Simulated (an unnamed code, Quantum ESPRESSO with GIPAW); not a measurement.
## 19F and 43Ca NMR of KCaF3, calculated

Aim: the magnetic shielding tensor of every site in KCaF3 and the field gradients at its nuclei.

Method: DFT, PBEsol, plane-wave PAW (pslibrary 1.0.0 recipes), scalar-relativistic, GIPAW; a patched development version of the program, in Quantum ESPRESSO with GIPAW 8.0dev (patched build).

### Step 1. Starting point

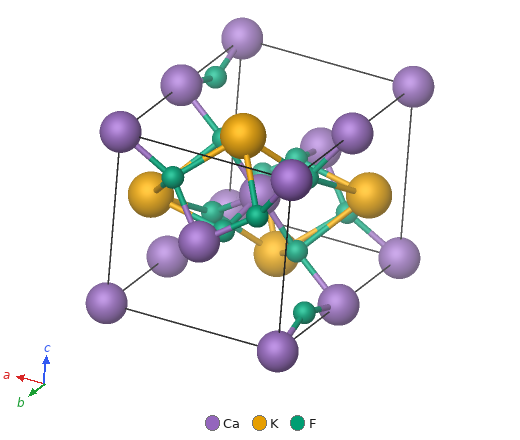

The cell as given, from a free direction (calcium purple, potassium orange, fluorine teal). Bonds to atoms that aren't drawn are left out. Some periodic images of atoms are drawn too.

The cell is a computed entry of the Materials Project; it need not be the form that is stable at ambient conditions.

A relaxation of the atoms beforehand (Quantum ESPRESSO with GIPAW) moved none by more than 0.003 Å.

### Step 2. Ground state

The shielding is a linear response of the occupied states, which this run provides. It is converged far beyond what an energy needs, since the response uses the wavefunctions themselves. No empty states are asked for: the response is solved without them. The mesh has a spacing of 0.37 Å⁻¹ at most. The PAW files were made with ld1.x from the pslibrary 1.0.0 recipes, with GIPAW reconstruction switched on (the recipe of F slightly mended, as the packaged one fails to give a sound file).

File scf.in:

```
&control
  calculation = 'scf'
  prefix = 'x'
  outdir = './tmp/'
  pseudo_dir = './'
/
&system
  ibrav = 0
  nat = 20
  ntyp = 3
  ecutwfc = 55
  ecutrho = 330
  nbnd = 80
/
&electrons
  conv_thr = 1.0d-10
  mixing_beta = 0.7
  electron_maxstep = 100
/
ATOMIC_SPECIES
  Ca 40.078 Ca.pbesol-spn-kjpaw_psl.1.0.0-gipaw.UPF
  K 39.098 K.pbesol-spn-kjpaw_psl.1.0.0-gipaw.UPF
  F 18.998 F.pbesol-n-kjpaw_psl.1.0.0-gipaw.UPF
CELL_PARAMETERS angstrom
  6.22062595 0.00000000 0.00000000
  0.00000000 8.71579992 0.00000000
  0.00000000 0.00000000 6.12777352
ATOMIC_POSITIONS crystal
  Ca 0.00000000 0.50000000 0.00000000
  Ca 0.50000000 0.50000000 0.50000000
  Ca 0.50000000 0.00000000 0.50000000
  Ca 0.00000000 0.00000000 0.00000000
  K 0.96031085 0.75000000 0.50881232
  K 0.53968915 0.25000000 0.00881232
  K 0.46031085 0.75000000 0.99118768
  K 0.03968915 0.25000000 0.49118768
  F 0.02853800 0.75000000 0.08165875
  F 0.47146200 0.25000000 0.58165875
  F 0.52853800 0.75000000 0.41834125
  F 0.97146200 0.25000000 0.91834125
  F 0.29194532 0.04299857 0.20674961
  F 0.20805468 0.95700143 0.70674961
  F 0.79194532 0.45700143 0.29325039
  F 0.70805468 0.54299857 0.79325039
  F 0.70805468 0.95700143 0.79325039
  F 0.79194532 0.04299857 0.29325039
  F 0.20805468 0.54299857 0.70674961
  F 0.29194532 0.45700143 0.20674961
K_POINTS automatic
  3 2 3 1 1 1
```

Command:

```console
$ mpirun -np 4 pw.x -nk 4 -in scf.in > scf.out
```

The program printed:

```text
using ibrav=0 with symmetry is DISCOURAGED, use correct ibrav instead

     bravais-lattice index     =            0
     lattice parameter (alat)  =      11.7553  a.u.
     unit-cell volume          =    2242.0260 (a.u.)^3
     number of atoms/cell      =           20
     number of atomic types    =            3
     number of electrons       =       160.00
     number of Kohn-Sham states=           80
     kinetic-energy cutoff     =      55.0000  Ry
     charge density cutoff     =     330.0000  Ry
     scf convergence threshold =      1.0E-10
     mixing beta               =       0.7000
     number of iterations used =            8  plain     mixing
     Exchange-correlation= SLA-PW-PSX-PSC
                           (   1   4  10   8   0   0   0)
[...]
Ca               10.00    40.07800     Ca( 1.00)
     K                 9.00    39.09800     K ( 1.00)
     F                 7.00    18.99800     F ( 1.00)

      8 Sym. Ops., with inversion, found ( 6 have fractional translation)
[...]
number of k points=     4
[...]
Dense  grid:   226951 G-vectors     FFT dimensions: (  72,  96,  72)

     Smooth grid:   123437 G-vectors     FFT dimensions: (  60,  80,  60)

     Check: negative core charge=   -0.000003

     Initial potential from superposition of free atoms

     starting charge     159.9073, renormalised to     160.0000
     Starting wfcs are  112 randomized atomic wfcs

     Self-consistent Calculation

     iteration #  1     ecut=    55.00 Ry     beta= 0.70
     Davidson diagonalization with overlap
     ethr =  1.00E-02,  avg # of iterations =  2.0

     total energy              =   -1679.20525622 Ry
     estimated scf accuracy    <       2.94822855 Ry

     iteration #  2     ecut=    55.00 Ry     beta= 0.70
     Davidson diagonalization with overlap
     ethr =  1.84E-03,  avg # of iterations =  5.0

     total energy              =   -1680.25821919 Ry
     estimated scf accuracy    <       4.36993500 Ry

     iteration #  3     ecut=    55.00 Ry     beta= 0.70
     Davidson diagonalization with overlap
     ethr =  1.84E-03,  avg # of iterations =  2.0

     total energy              =   -1680.70103289 Ry
     estimated scf accuracy    <       0.24644371 Ry

[...]
total energy              =   -1681.03607631 Ry
[...]
iteration # 16     ecut=    55.00 Ry     beta= 0.70
     Davidson diagonalization with overlap
     ethr =  2.17E-13,  avg # of iterations =  5.2

     total energy              =   -1681.03607631 Ry
     estimated scf accuracy    <          1.1E-10 Ry

     iteration # 17     ecut=    55.00 Ry     beta= 0.70
     Davidson diagonalization with overlap
     ethr =  1.00E-13,  avg # of iterations =  5.0

     End of self-consistent calculation
     [one-electron energies left out]

!    total energy              =   -1681.03607631 Ry
     total all-electron energy =    -12640.500317 Ry
     estimated scf accuracy    <          2.7E-12 Ry

     The total energy is the sum of the following terms:
     one-electron contribution =    -479.77563185 Ry
     hartree contribution      =     322.64113096 Ry
     xc contribution           =    -207.08620611 Ry
     ewald contribution        =    -739.04634994 Ry
     one-center paw contrib.   =    -577.76901937 Ry

     convergence has been achieved in  17 iterations
[...]
JOB DONE.
```

The job ended after 3 min (4 MPI ranks of Arm Neoverse N1, shared host; peak memory 1.8 GiB).

It converged in 17 cycles to an estimated accuracy of 3e-12 Ry, on 4 irreducible k-points.

### Step 3. GIPAW: job nmr

The job finds the current that a weak uniform field induces (applied as a long wave, q_gipaw) and the field that this current makes at each nucleus. On atoms with p or d valence electrons much of the paramagnetic part arises close to the nucleus, where the PAW partial waves rebuild the true states. pawproj makes the reconstruction use the PAW data sets' own projectors.

File nmr.in:

```
&inputgipaw
  job = 'nmr'
  prefix = 'x'
  tmp_dir = './tmp/'
  restart_mode = 'from_scratch'
  verbosity = 'low'
  q_gipaw = 0.01
  spline_ps = .true.
  conv_threshold = 1.0d-11
  use_nmr_macroscopic_shape = .false.
  pawproj(1) = .true.
  pawproj(2) = .true.
  pawproj(3) = .true.
/
```

Command:

```console
$ mpirun -np 4 gipaw.x -in nmr.in > nmr.out
```

The program printed:

```text
[banner, memory and clock lines left out]
[a note of our patched build left out]

     Parallelizing q-star over 1 images

     IMPORTANT: XC functional enforced from input :
     Exchange-correlation= PBESOL
                           (   1   4  10   8   0   0   0)
     Any further DFT definition will be discarded
     Please, verify this is what you really want

     Check: negative core charge=   -0.000003
[...]
projs nearly linearly dependent: l=0  n1,n2= 1, 2  s=  0.99168239
[...]
projs nearly linearly dependent: l=0  n1,n2= 1, 2  s=  0.99583929
[...]
alpha_pv=     70.4581 eV

     spline_ps is .false., expect some extrapolation errors

     q-space interpolation up to    66.00 Rydberg

     GIPAW job: nmr
     NMR macroscopic correction: no
[...]
Computing the magnetic susceptibility     isolve=0    ethr=  0.1000E-10
     Starting from scratch
     k-point #    1 of     4      pool #  1    cpu time:       4.2
[...]
End of magnetic susceptibility calculation

     f-sum rule (1st term):
          -148.4749          0.0000          0.0000
             0.0000       -148.4685          0.0000
             0.0000          0.0000       -148.4731

     f-sum rule (2nd term):
            -5.8595          0.0000          0.0000
             0.0000         -5.8575          0.0000
             0.0000          0.0000         -5.8614

     f-sum rule (should be  -154.3025):
          -154.3345          0.0000          0.0000
             0.0000       -154.3260          0.0000
             0.0000          0.0000       -154.3346

[... susceptibilities left out ...]
     Contributions to the NMR chemical shifts: -------------------------------

     Macroscopic shape contribution in ppm:                    0.00
             0.0000          0.0000          0.0000
             0.0000          0.0000          0.0000
             0.0000          0.0000          0.0000

     Core contribution in ppm:

     Atom  1  Ca  pos: (  0.000000  0.700557  0.000000)  core sigma:        1264.01
     Atom  2  Ca  pos: (  0.500000  0.700557  0.492537)  core sigma:        1264.01
     Atom  3  Ca  pos: (  0.500000  0.000000  0.492537)  core sigma:        1264.01
     Atom  4  Ca  pos: (  0.000000  0.000000  0.000000)  core sigma:        1264.01
     Atom  5  K   pos: (  0.960311  1.050835  0.501218)  core sigma:        1192.38
     Atom  6  K   pos: (  0.539689  0.350278  0.008681)  core sigma:        1192.38
     Atom  7  K   pos: (  0.460311  1.050835  0.976393)  core sigma:        1192.38
     Atom  8  K   pos: (  0.039689  0.350278  0.483856)  core sigma:        1192.38
     Atom  9  F   pos: (  0.028538  1.050835  0.080440)  core sigma:         305.83
     Atom 10  F   pos: (  0.471462  0.350278  0.572977)  core sigma:         305.83
     Atom 11  F   pos: (  0.528538  1.050835  0.412097)  core sigma:         305.83
     Atom 12  F   pos: (  0.971462  0.350278  0.904634)  core sigma:         305.83
     Atom 13  F   pos: (  0.291945  0.060246  0.203664)  core sigma:         305.83
     Atom 14  F   pos: (  0.208055  1.340867  0.696200)  core sigma:         305.83
     Atom 15  F   pos: (  0.791945  0.640311  0.288873)  core sigma:         305.83
     Atom 16  F   pos: (  0.708055  0.760802  0.781410)  core sigma:         305.83
     Atom 17  F   pos: (  0.708055  1.340867  0.781410)  core sigma:         305.83
     Atom 18  F   pos: (  0.791945  0.060246  0.288873)  core sigma:         305.83
     Atom 19  F   pos: (  0.208055  0.760802  0.696200)  core sigma:         305.83
     Atom 20  F   pos: (  0.291945  0.640311  0.203664)  core sigma:         305.83

     Bare contribution in ppm:

     Atom  1  Ca  pos: (  0.000000  0.700557  0.000000)  bare sigma:          99.94
[...]
Atom  2  Ca  pos: (  0.500000  0.700557  0.492537)  bare sigma:          99.94
[...]
Atom  3  Ca  pos: (  0.500000  0.000000  0.492537)  bare sigma:          99.94
[...]
Atom  4  Ca  pos: (  0.000000  0.000000  0.000000)  bare sigma:          99.94
[...]
Atom  5  K   pos: (  0.960311  1.050835  0.501218)  bare sigma:         121.14
[...]
Atom  6  K   pos: (  0.539689  0.350278  0.008681)  bare sigma:         121.14
[...]
Atom  7  K   pos: (  0.460311  1.050835  0.976393)  bare sigma:         121.14
[...]
Atom  8  K   pos: (  0.039689  0.350278  0.483856)  bare sigma:         121.14
[...]
Atom  9  F   pos: (  0.028538  1.050835  0.080440)  bare sigma:          76.61
[...]
Atom 10  F   pos: (  0.471462  0.350278  0.572977)  bare sigma:          76.61
[...]
Atom 11  F   pos: (  0.528538  1.050835  0.412097)  bare sigma:          76.61
[...]
Atom 12  F   pos: (  0.971462  0.350278  0.904634)  bare sigma:          76.61
[...]
Atom 13  F   pos: (  0.291945  0.060246  0.203664)  bare sigma:          77.53
[...]
Atom 14  F   pos: (  0.208055  1.340867  0.696200)  bare sigma:          77.53
[...]
Atom 15  F   pos: (  0.791945  0.640311  0.288873)  bare sigma:          77.53
[...]
Atom 13  F   pos: (  0.291945  0.060246  0.203664)  para_oo sigma:           1.30
[...]
Atom 14  F   pos: (  0.208055  1.340867  0.696200)  para_oo sigma:           1.30
[...]
Atom 15  F   pos: (  0.791945  0.640311  0.288873)  para_oo sigma:           1.30
[...]
Atom 16  F   pos: (  0.708055  0.760802  0.781410)  para_oo sigma:           1.30
[...]
Atom 17  F   pos: (  0.708055  1.340867  0.781410)  para_oo sigma:           1.30
[...]
Atom 18  F   pos: (  0.791945  0.060246  0.288873)  para_oo sigma:           1.30
[...]
Atom 19  F   pos: (  0.208055  0.760802  0.696200)  para_oo sigma:           1.30
[...]
Atom 20  F   pos: (  0.291945  0.640311  0.203664)  para_oo sigma:           1.30
[...]
Paramagnetic US L_R Q_R contribution in ppm:

     Atom  1  Ca  pos: (  0.000000  0.700557  0.000000)  para_lq sigma:         258.71
[...]
Atom  2  Ca  pos: (  0.500000  0.700557  0.492537)  para_lq sigma:         258.71
[...]
Atom  3  Ca  pos: (  0.500000  0.000000  0.492537)  para_lq sigma:         258.71
[...]
Atom  4  Ca  pos: (  0.000000  0.000000  0.000000)  para_lq sigma:         258.71
[...]
Atom  5  K   pos: (  0.960311  1.050835  0.501218)  para_lq sigma:         101.83
[...]
Atom  6  K   pos: (  0.539689  0.350278  0.008681)  para_lq sigma:         101.83
[...]
Atom  7  K   pos: (  0.460311  1.050835  0.976393)  para_lq sigma:         101.83
[...]
Atom  8  K   pos: (  0.039689  0.350278  0.483856)  para_lq sigma:         101.83
[...]
Atom  9  F   pos: (  0.028538  1.050835  0.080440)  para_lq sigma:        -315.50
[...]
Atom 10  F   pos: (  0.471462  0.350278  0.572977)  para_lq sigma:        -315.50
[...]
Atom 11  F   pos: (  0.528538  1.050835  0.412097)  para_lq sigma:        -315.50
[...]
Atom 12  F   pos: (  0.971462  0.350278  0.904634)  para_lq sigma:        -315.50
[...]
Atom 13  F   pos: (  0.291945  0.060246  0.203664)  para_lq sigma:        -316.08
[...]
Atom 14  F   pos: (  0.208055  1.340867  0.696200)  para_lq sigma:        -316.08
[...]
Atom 15  F   pos: (  0.791945  0.640311  0.288873)  para_lq sigma:        -316.08
[...]
Atom 16  F   pos: (  0.708055  0.760802  0.781410)  para_lq sigma:        -316.08
[...]
Atom 17  F   pos: (  0.708055  1.340867  0.781410)  para_lq sigma:        -316.08
[...]
Atom 18  F   pos: (  0.791945  0.060246  0.288873)  para_lq sigma:        -316.08
[...]
Atom 19  F   pos: (  0.208055  0.760802  0.696200)  para_lq sigma:        -316.08
[...]
Atom 20  F   pos: (  0.291945  0.640311  0.203664)  para_lq sigma:        -316.08
[...]
Total NMR chemical shifts in ppm: ---------------------------------------
     (adopting the Simpson convention for anisotropy and asymmetry)-----------

     Atom  1  Ca  pos: (  0.000000  0.700557  0.000000)  Total sigma:        1083.04
          1081.9980          6.1103         -0.2111
             6.1018       1083.6368          0.0428
             2.3415         -3.6114       1083.4872

     Ca      1    anisotropy:    -10.38    eta:    0.7395
[...]
Atom  2  Ca  pos: (  0.500000  0.700557  0.492537)  Total sigma:        1083.04
[... its tensor is left out ...]
     Atom  3  Ca  pos: (  0.500000  0.000000  0.492537)  Total sigma:        1083.04
[... its tensor is left out ...]
     Atom  4  Ca  pos: (  0.000000  0.000000  0.000000)  Total sigma:        1083.04
[... its tensor is left out ...]
     Atom  5  K   pos: (  0.960311  1.050835  0.501218)  Total sigma:        1196.21
          1194.8056          0.0000          8.2671
             0.0000       1191.5826          0.0000
             9.5293          0.0000       1202.2312

     K       5    anisotropy:     17.93    eta:    0.2264
[...]
Atom  6  K   pos: (  0.539689  0.350278  0.008681)  Total sigma:        1196.21
[... its tensor is left out ...]
     Atom  7  K   pos: (  0.460311  1.050835  0.976393)  Total sigma:        1196.21
[... its tensor is left out ...]
     Atom  8  K   pos: (  0.039689  0.350278  0.483856)  Total sigma:        1196.21
[... its tensor is left out ...]
     Atom  9  F   pos: (  0.028538  1.050835  0.080440)  Total sigma:         222.02
           153.8065          0.0000         -7.1486
            -0.0000        337.2254         -0.0000
            -7.7915          0.0000        175.0157

     F       9    anisotropy:    172.81    eta:    0.2252
[...]
Atom 10  F   pos: (  0.471462  0.350278  0.572977)  Total sigma:         222.02
[... its tensor is left out ...]
     Atom 11  F   pos: (  0.528538  1.050835  0.412097)  Total sigma:         222.02
[... its tensor is left out ...]
     Atom 12  F   pos: (  0.971462  0.350278  0.904634)  Total sigma:         222.02
[... its tensor is left out ...]
     Atom 13  F   pos: (  0.291945  0.060246  0.203664)  Total sigma:         227.03
           259.4628         12.1512         88.2354
            12.9803        166.2336         -6.3136
            89.5680         -6.3753        255.3894

     F      13    anisotropy:    179.16    eta:    0.2239
[...]
Atom 14  F   pos: (  0.208055  1.340867  0.696200)  Total sigma:         227.03
[... its tensor is left out ...]
     Atom 15  F   pos: (  0.791945  0.640311  0.288873)  Total sigma:         227.03
[... its tensor is left out ...]
     Atom 16  F   pos: (  0.708055  0.760802  0.781410)  Total sigma:         227.03
[... its tensor is left out ...]
     Atom 17  F   pos: (  0.708055  1.340867  0.781410)  Total sigma:         227.03
[... its tensor is left out ...]
     Atom 18  F   pos: (  0.791945  0.060246  0.288873)  Total sigma:         227.03
[... its tensor is left out ...]
     Atom 19  F   pos: (  0.208055  0.760802  0.696200)  Total sigma:         227.03
[... its tensor is left out ...]
     Atom 20  F   pos: (  0.291945  0.640311  0.203664)  Total sigma:         227.03
[... its tensor is left out ...]
```

Run time: 28 min. Hardware: 4 MPI ranks; peak memory 1.3 GiB.

The f-sum rule is met to 0.032 of 154.3 (0.02 %). Converged shieldings require that this miss be small, but a small miss does not prove them.

From the symmetric part of each tensor, with principal values σ11 ≤ σ22 ≤ σ33: σ_iso is their mean, the span is σ33 − σ11 and the skew 3(σ_iso − σ22)/span. (gipaw.x prints an anisotropy in another convention.)

| site | atom no. | atoms in cell | σ_iso (ppm) | span (ppm) | skew |
| --- | --- | --- | --- | --- | --- |
| Ca | 1 | 4 | 1083 | 13 | -0.21 |
| K | 5 | 4 | 1196.2 | 19.3 | 0.72 |
| F(1) | 9 | 4 | 222.0 | 185.8 | 0.72 |
| F(2) | 13 | 8 | 227.0 | 192.5 | 0.72 |

The macroscopic shape term is switched off. For a spherical sample the valence susceptibility of this run would add about 8 ppm to every site, a rough estimate, since the susceptibility converges slowly and lacks part of the PAW terms. Differences within the crystal don't depend on it, but shieldings of different compounds can't be compared to better than a few ppm without it.

In this run the largest span is that of F(2) (site symmetry 1), with principal values 153.9, 180.7 and 346.5 ppm.

How the isotropic values are made up (ppm). The core part is that of the free atom's core; bare is the current of the smooth valence states; the last two are what the PAW spheres add to the diamagnetic and the paramagnetic current:

| site | core | bare | reconstruction, dia | reconstruction, para |
| --- | --- | --- | --- | --- |
| Ca | 1264.0 | 99.9 | -3.4 | -277.5 |
| K | 1192.4 | 121.1 | -3.5 | -113.8 |
| F(1) | 305.8 | 76.6 | 43.1 | -203.5 |
| F(2) | 305.8 | 77.5 | 43.1 | -199.4 |

[end of part 1 of 2]

[Banner, clock, file and message-heading lines were taken out of the pw.x and gipaw.x logs.]

[Logs are printed without paths, hosts, clocks, repeated set-up lines and the standing remarks that a program may print on its own settings, such as how far it seeks lower states.]

[Hosts, paths, dates, database ids (printed as entryN), source tags and the programs' standing remarks are cut or masked in the printed files.]

[Where no reference line passes its bar on scatter, no shift is given, so a measured shift of this compound may stand uncompared.]
